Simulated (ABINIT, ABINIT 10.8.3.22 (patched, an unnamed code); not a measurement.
**BAs (F-43m): G0W0 with ABINIT, start to end**

Aim: the G0W0 gap of BAs (F-43m) on LDA, step by step.

Main program and level: ABINIT 10.8.3.22 (patched build); LDA and many-body steps on it, plane waves.

**Experimental background.**

- Gap 4.12 eV: direct gap from square of absorption coefficient, average of two samples; spectroscopic ellipsometry; 300 K; bulk crystal (CVT-grown opaque bulk crystals) (“Optical properties of cubic boron arsenide”, 2019, arxiv:1911.04914).

- Gap 1.82 eV: indirect gap from Tauc plot of optical absorption; UV-visible absorption, indirect Tauc plot; 300 K; bulk crystal (three thin as-grown single crystals with the same absorption edge) (“Photoluminescence mapping and time-domain thermo-photoluminescence for rapid imaging and measurement of thermal conductivity of boron arsenide”, 2019, arxiv:1910.07149).

- Gap 2.02 eV: indirect gap from square root of absorption coefficient, average of three samples; transmission and reflection spectroscopy; 300 K; bulk crystal (CVT-grown platelets about 10 um thick) (“Optical properties of cubic boron arsenide”, 2019, arxiv:1911.04914).

Most raw output is cut from this account.

## (1) The starting structure

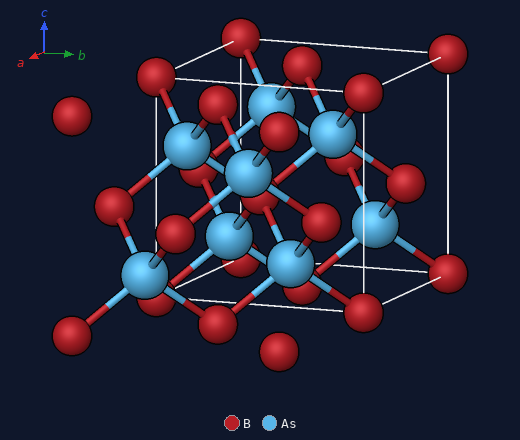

The starting structure, seen slightly off an axis (boron red, arsenic blue). 2×1×1 cells are drawn. This picture shows the conventional cell, with its axes. Bonds to atoms that aren't drawn are left out. Some periodic images of atoms are drawn too.

The cell and positions come from the Crystallography Open Database and are kept as given unless a step says otherwise.

## (2) Ground state

This step: ABINIT 10.8.3.22 (patched build); DFT, LDA, plane waves, norm-conserving pseudopotentials.

The ground-state density comes first.

Input file run.abi:

```
acell 3*1.0 Angstrom
rprim 
  -0.000000000000 2.388500000000 2.388500000000
  2.388500000000 -0.000000000000 2.388500000000
  2.388500000000 2.388500000000 -0.000000000000
ntypat 2
znucl 5 33
natom 2
typat 1 2
xred 
  0.000000000000 0.000000000000 0.000000000000
  0.250000000000 0.250000000000 0.250000000000
pp_dirpath "pseudos"
pseudos "B.upf, As.upf"
ecut 34
ngkpt 8 8 8
nshiftk 1
shiftk 0 0 0
kptopt 1
chksymbreak 0
nband 14
occopt 1
tolvrs 1e-10
nstep 60
prtwf 0
optforces 0
optstress 0
indata_prefix "in"
outdata_prefix "out"
tmpdata_prefix "tmp"
```

On the command line:

```sh
abinit run.abi > log
```

Elapsed: 22 s, on 1 MPI rank of Arm Neoverse V1, shared host; peak memory 0.07 GiB.

Numbers from this step:

```yaml
total_energy: -2964.0576 eV
gap: 1.158 eV
k_of_the_valence_top: 0, 0, 0
k_of_the_conduction_bottom: 0.375, 0.375, 0
least_direct_gap: 3.265 eV
```

The gap is indirect, with the least direct gap 2.11 eV higher.

## (3) Bands along the symmetry lines

The cheap functional maps the bands first; the places of the edges decide which points the dearer methods must see.

Input file run.abi:

```
acell 3*1.0 Angstrom
rprim 
  -0.000000000000 2.388500000000 2.388500000000
  2.388500000000 -0.000000000000 2.388500000000
  2.388500000000 2.388500000000 -0.000000000000
ntypat 2
znucl 5 33
natom 2
typat 1 2
xred 
  0.000000000000 0.000000000000 0.000000000000
  0.250000000000 0.250000000000 0.250000000000
pp_dirpath "pseudos"
pseudos "B.upf, As.upf"
ecut 34
iscf -2
irdden 1
kptopt 0
nkpt 50
kpt 
  0.00000000 0.00000000 0.00000000
  -0.06250000 -0.06250000 0.00000000
  -0.12500000 -0.12500000 0.00000000
  -0.18750000 -0.18750000 0.00000000
  -0.25000000 -0.25000000 0.00000000
  -0.31250000 -0.31250000 0.00000000
  -0.37500000 -0.37500000 0.00000000
  -0.43750000 -0.43750000 0.00000000
  -0.50000000 -0.50000000 0.00000000
  -0.48437500 -0.48437500 0.03125000
  -0.46875000 -0.46875000 0.06250000
  -0.45312500 -0.45312500 0.09375000
  -0.43750000 -0.43750000 0.12500000
  -0.42187500 -0.42187500 0.15625000
  -0.40625000 -0.40625000 0.18750000
  -0.39062500 -0.39062500 0.21875000
  -0.37500000 -0.37500000 0.25000000
  -0.37500000 0.00000000 0.37500000
  -0.32812500 0.00000000 0.32812500
  -0.28125000 0.00000000 0.28125000
  -0.23437500 0.00000000 0.23437500
  -0.18750000 0.00000000 0.18750000
  -0.14062500 0.00000000 0.14062500
  -0.09375000 0.00000000 0.09375000
  -0.04687500 0.00000000 0.04687500
  0.00000000 0.00000000 0.00000000
  0.00000000 0.00000000 0.06250000
  0.00000000 0.00000000 0.12500000
  0.00000000 0.00000000 0.18750000
  0.00000000 0.00000000 0.25000000
  0.00000000 0.00000000 0.31250000
  0.00000000 0.00000000 0.37500000
  0.00000000 0.00000000 0.43750000
  -0.00000000 -0.00000000 0.50000000
  -0.06250000 -0.03125000 0.46875000
  -0.12500000 -0.06250000 0.43750000
  -0.18750000 -0.09375000 0.40625000
  -0.25000000 -0.12500000 0.37500000
  -0.31250000 -0.15625000 0.34375000
  -0.37500000 -0.18750000 0.31250000
  -0.43750000 -0.21875000 0.28125000
  -0.50000000 -0.25000000 0.25000000
  -0.50000000 -0.28125000 0.21875000
  -0.50000000 -0.31250000 0.18750000
  -0.50000000 -0.34375000 0.15625000
  -0.50000000 -0.37500000 0.12500000
  -0.50000000 -0.40625000 0.09375000
  -0.50000000 -0.43750000 0.06250000
  -0.50000000 -0.46875000 0.03125000
  -0.50000000 -0.50000000 0.00000000
istwfk *1
nband 16
nbdbuf 2
tolwfr 1e-08
nstep 40
prtwf 0
prtvol 0
indata_prefix "in"
outdata_prefix "out"
tmpdata_prefix "tmp"
```

On the command line:

```sh
abinit run.abi > log
```

It took 21 s on 1 MPI rank; peak memory 0.08 GiB.

Numbers from this step:

* gap: 1.158 eV
* k of the valence top: 0, 0, 0
* k of the conduction bottom: -0.375, -0.375, 0
* least direct gap: 3.265 eV

The gap is 1.158 eV, as in the run before at this level.

The electronic bands at the labelled points (eV, zero at the top of the highest filled band):

| point | band 6 | band 7 | band 8 | band 9 | band 10 | band 11 | band 12 | band 13 |
| --- | --- | --- | --- | --- | --- | --- | --- | --- |
| Γ | -15.39 | 0.00 | 0.00 | 0.00 | 3.26 | 3.26 | 3.26 | 4.65 |
| X | -11.28 | -8.42 | -4.07 | -4.07 | 1.35 | 1.45 | 11.26 | 11.26 |
| U | -11.32 | -8.03 | -5.96 | -3.48 | 2.01 | 5.50 | 9.17 | 9.67 |
| jump to K | -11.32 | -8.03 | -5.96 | -3.48 | 2.01 | 5.50 | 9.17 | 9.67 |
| Γ | -15.39 | 0.00 | 0.00 | 0.00 | 3.26 | 3.26 | 3.26 | 4.65 |
| L | -12.55 | -8.74 | -1.81 | -1.81 | 2.68 | 4.78 | 4.78 | 8.75 |
| W | -11.12 | -7.93 | -5.49 | -5.20 | 5.22 | 5.87 | 6.72 | 7.06 |
| X | -11.28 | -8.42 | -4.07 | -4.07 | 1.35 | 1.45 | 11.26 | 11.26 |

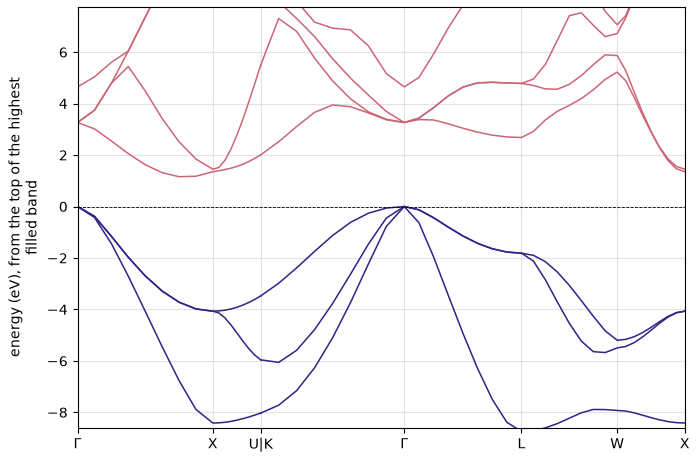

Electronic bands along the path; lines of filled and empty bands in two colours.

## (4) Empty states on the mesh, 4×4×4 mesh, 37 bands

The sums over transitions need many empty states on a uniform mesh; this step solves for them.

Input file run.abi:

```
acell 3*1.0 Angstrom
rprim 
  -0.000000000000 2.388500000000 2.388500000000
  2.388500000000 -0.000000000000 2.388500000000
  2.388500000000 2.388500000000 -0.000000000000
ntypat 2
znucl 5 33
natom 2
typat 1 2
xred 
  0.000000000000 0.000000000000 0.000000000000
  0.250000000000 0.250000000000 0.250000000000
pp_dirpath "pseudos"
pseudos "B.upf, As.upf"
ecut 34
ngkpt 4 4 4
nshiftk 1
shiftk 0 0 0
kptopt 1
chksymbreak 0
iscf -2
irdden 1
istwfk *1
nband 37
nbdbuf 4
tolwfr 1e-09
nstep 60
prtvol 0
indata_prefix "in"
outdata_prefix "out"
tmpdata_prefix "tmp"
```

On the command line:

```sh
abinit run.abi > log
```

It took 10 s on 1 MPI rank; peak memory 0.06 GiB.

Numbers from this step:

| Item | Value |
| --- | --- |
| gap | 1.352 eV |
| k of the valence top | 0, 0, 0 |
| k of the conduction bottom | 0.5, 0.5, 0 |
| least direct gap | 3.265 eV |
| k points computed | 8 |
| lowest point of the top converged band, above the valence top | 37.93 eV |

On this mesh the gap is 1.352 eV. The earlier step found 1.158 eV, so this mesh misses an edge.

## (5) Screening, 4×4×4 mesh, 33 bands, screening to 119.7 eV

The RPA dielectric matrix is built and inverted for each q.

This step: RPA screening on LDA, plane waves, norm-conserving pseudopotentials.

Changes to run.abi since step 4:

```diff
@@ -20,10 +20,11 @@
 chksymbreak 0
-iscf -2
-irdden 1
 istwfk *1
-nband 37
-nbdbuf 4
-tolwfr 1e-09
-nstep 60
-prtvol 0
+occopt 1
+irdwfk 1
+optdriver 3
+nband 33
+ecuteps 4.4
+inclvkb 2
+awtr 1
+symchi 1
 indata_prefix "in"
```

On the command line:

```sh
abinit run.abi > log
```

Wall time 9 s (1 MPI rank); peak memory 0.12 GiB.

Numbers from this step:

```yaml
eps_infinity_with_local_fields_on_this_mesh_along_the_program_s_q_direction: 14.10
the_same_without_local_fields: 15.46
plasma_frequency: 30.18 eV
plane_waves_in_the_screening_matrix: 65
```

Local fields lower ε∞ by 9 %. On a Γ-centred mesh this coarse the value itself is usually too large, while a short band sum pulls it down.

## (6) Self-energy, 4×4×4 mesh, 33 bands, screening to 119.7 eV

The self-energy is evaluated for the states that the input lists, and the levels follow from it, in one-shot runs by the linearised quasiparticle equation.

This step: G0W0 on LDA, plane waves, norm-conserving pseudopotentials.

Changes to run.abi since step 5:

```diff
@@ -23,8 +23,17 @@
 irdwfk 1
-optdriver 3
+optdriver 4
 nband 33
+gwcalctyp 0
+ecutsigx 34
+symsigma 1
+nkptgw 2
+kptgw 
+  0.0000000000 0.0000000000 0.0000000000
+  0.5000000000 0.5000000000 0.0000000000
+bdgw 
+  7 12
+  8 11
 ecuteps 4.4
-inclvkb 2
-awtr 1
-symchi 1
+irdscr 1
+ppmodel 1
 indata_prefix "in"
```

On the command line:

```sh
abinit run.abi > log
```

The job ended after 3.5 s (1 MPI rank; peak memory 0.14 GiB).

This step gave:

```yaml
g0w0_gap_on_the_points_computed: 2.238 eV
starting_gap_on_the_mesh: 1.352 eV
k_of_the_valence_top: 0, 0, 0
k_of_the_conduction_bottom: 0.5, 0.5, 0
z_at_the_valence_top: 0.807
z_at_the_conduction_bottom: 0.82
least_direct_g0w0_gap_on_the_computed_points: 4.091 eV
```

The gap on the mesh goes from 1.35 eV to 2.24 eV, a correction of +0.89 eV. The start differs from the 1.16 eV found before because the two sample other k points.

Limits: finite bands, cutoff and mesh; exchange with frozen shells missing; no spin-orbit coupling; coarse k mesh. v1 is the top filled band, c1 the lowest empty one. Levels before and after the correction, in eV, zero at the valence-band top of each column:

|  | conduction bottom | valence top |
| --- | --- | --- |
| Kohn-Sham | 1.35 | 0.00 |
| G0W0 | 2.24 | 0.00 |

|  | level | energy (eV) |
| --- | --- | --- |
| Kohn-Sham | Γ v3-v1 | 0.000 |
| Kohn-Sham | Γ c1-c3 | 3.265 |
| Kohn-Sham | (0.5 0.5 0) v2-v1 | -4.069 |
| Kohn-Sham | (0.5 0.5 0) c1 | 1.352 |
| Kohn-Sham | (0.5 0.5 0) c2 | 1.449 |
| G0W0 | Γ v3-v1 | 0.000 |
| G0W0 | Γ c1-c3 | 4.091 |
| G0W0 | (0.5 0.5 0) v2-v1 | -4.401 |
| G0W0 | (0.5 0.5 0) c1 | 2.238 |
| G0W0 | (0.5 0.5 0) c2 | 2.251 |

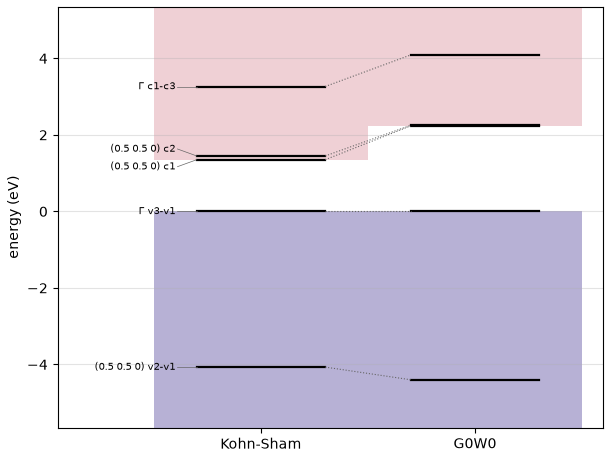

Levels before and after the correction. Shaded: valence and conduction bands.

## (7) Where the time went

Times are wall times on 1 MPI rank of Arm Neoverse V1, shared host, good to a factor of about two.

| step | time | share | memory (GiB) |
| --- | --- | --- | --- |
| ground state | 22 s | 33 % | 0.07 |
| bands along the symmetry lines | 21 s | 32 % | 0.08 |
| empty states on the mesh | 10 s | 16 % | 0.06 |
| screening | 9 s | 14 % | 0.12 |
| self-energy | 3.5 s | 5 % | 0.14 |

## (8) Summary of results

```
LDA gap                              : 1.16 eV, indirect
G0W0 gap on the mesh                 : 2.24 eV
G0W0 gap over the zone (rigid shift) : 2.04 eV
GW settings                          : 4×4×4 mesh, 33 bands, screening to 119.7 eV, Godby-Needs plasmon pole
known limits                         : not at the basis limit; exchange with frozen shells missing; no spin-orbit coupling; coarse k mesh
```

G0W0 moves the gap on the mesh from 1.35 eV to 2.24 eV (+0.89 eV), with Z of 0.81 and 0.82 at the edges. The mesh misses the band edges by 0.19 eV in all; a rigid shift gives 2.04 eV for the zone. Local fields lower the RPA ε∞ on this mesh from 15.46 to 14.10; a Γ-centred mesh this coarse tends to raise both, most where the direct gap is narrow, while a short band sum lowers them. Only 2 of the mesh's irreducible points were corrected, so a valley elsewhere could overtake. Against experiment, by G0W0@LDA: the direct gap of 4.09 eV lies −0.03 eV from the measured 4.12 eV (direct, 300 K, 2019); the gap of 2.04 eV lies +0.22 eV from the measured 1.82 eV (indirect, 300 K, 2019); the gap of 2.04 eV lies +0.02 eV from the measured 2.02 eV (indirect, 300 K, 2019). An exciton line or allowed optical edge lies below the quasiparticle gap by the binding energy; a forbidden edge can push the onset above it. The calculation has static nuclei and no excitons; a measured gap holds zero-point and thermal motion, which mostly lowers it. Bands and cutoff are finite, so the gap is not at the basis limit. The miss can reach some tenths of an eV and take either sign; the mesh is an error of its own. In the G0W0 run levels were corrected at 2 k points alone, so a gap called «on the mesh» is the least over those, and an edge elsewhere would be missed. A denser mesh or path gives a starting gap of 1.16 eV: the GW mesh misses a band edge, so its gaps are not the fundamental one. The 4×4×4 mesh is coarse for this cell, which bears on the long-range parts of exchange and screening. The norm-conserving file of at least one element keeps a d shell over frozen s and p shells of the same row. Exchange with those shells is missing from the self-energy, an error of 0.3 to 0.9 eV in cases checked, whose sign depends on which edge lies on those atoms. The many-body steps are scalar-relativistic: spin-orbit coupling is not in them.

[Paths, hosts, dates, memory and timing lines, banners, echoed tables and standing remarks are left out of the program output.]

[Logs are printed without paths, hosts, clocks, repeated set-up lines and the standing remarks that a program may print on its own settings, such as how far it seeks lower states.]

[Runs of the session that timed out or met a known fault of the program may be left out.]

[Hosts, paths, dates, database ids (printed as entryN), source tags and the programs' standing remarks are cut or masked in the printed files.]

[G0W0 gaps are taken among the corrected bands and points alone; a level outside them can change the order at an edge.]

[Where the unnamed code stands beside ABINIT at settings called matched, ABINIT's density can come from a denser mesh and the files from another edition; pairs whose starting gaps differed by over 0.03 eV were left out, so agreement reads better than it is.]
